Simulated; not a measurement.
In doubt: masses and optical values from hybrid runs of this build are listed as unsure (in some of the runs), which bears on the screening that GW takes from such a start.

System: Bi2Te2Se (R-3m).

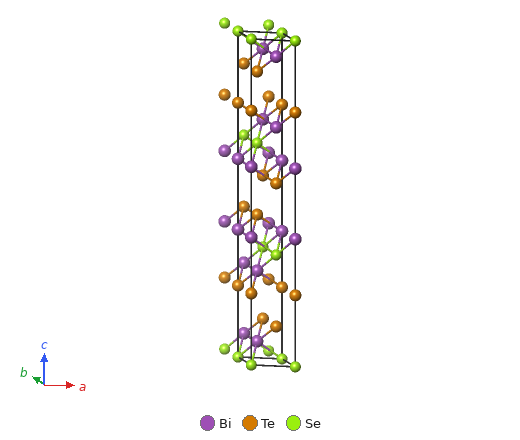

The structure (bismuth purple, tellurium orange, selenium green). Bonds to atoms that aren't drawn are left out. 1×2×1 conventional cells are drawn. Some periodic images of atoms are drawn too.

```yaml
crystal:
  lattice:
    - [2.16097, 1.24764, 10.58557]
    - [-2.16097, 1.24764, 10.58557]
    - [0.00000, -2.49527, 10.58557]
  atoms:
    - { symbol: Bi, position: [0.60828, 0.60828, 0.60828] }
    - { symbol: Bi, position: [0.39172, 0.39172, 0.39172] }
    - { symbol: Te, position: [0.21960, 0.21960, 0.21960] }
    - { symbol: Te, position: [0.78040, 0.78040, 0.78040] }
    - { symbol: Se, position: [0.00000, 0.00000, 0.00000] }
```

The cell and positions are those that the Materials Project relaxed with its own functionals (PBE, PBE+U or r2SCAN), kept fixed. Spin-orbit coupling is left out unless a run names it. PAW set soft_2, made with PBE.

Gaps computed with an electronic-structure code without a self-energy: HSE06 0.89 eV.

What gap should G0W0 on HSE06 give (4×4×4 mesh, 1018 empty bands, screening to 190 eV, default PAW files)?

About 0.99 eV: on its mesh the run moves the gap from 0.89 eV by +0.10 eV. Bands and cutoff are finite, so the gap is not at the basis limit. The miss can reach some tenths of an eV and take either sign; the mesh is an error of its own. Where an edge is built on 6p states of lead, bismuth or thallium, scalar-relativistic gaps usually stand too wide, by a few tenths to over one eV. The many-body steps are scalar-relativistic: spin-orbit coupling is not in them.

Run times and hardware (HSE06, Bi2Te2Se, 5 atoms, k-mesh 4×4×4, cutoff 420 eV), all on 1 × NVIDIA H100 80GB HBM3 (shared by up to 6 runs) with 3 threads of AMD EPYC 7R13 (Zen 3), shared host:

| run | empty bands | screening cutoff | frequencies | wall time |
| --- | --- | --- | --- | --- |
| SCF and bands | – | – | – | 37 s |
| G0W0 | 1018 | 190 eV | contour deformation | 5.5 min |

[Paths, hosts, dates, memory and timing lines, banners, echoed tables and standing remarks are left out of the program output.]

[Logs are printed without paths, hosts, clocks, repeated set-up lines and the standing remarks that a program may print on its own settings, such as how far it seeks lower states.]

[Runs of the session that timed out or met a known fault of the program may be left out.]

[Cells called generated may have been cut or substituted from an entry of the Crystallography Open Database or the Materials Project.]

[Hosts, paths, dates, database ids (printed as entryN), source tags and the programs' standing remarks are cut or masked in the printed files.]
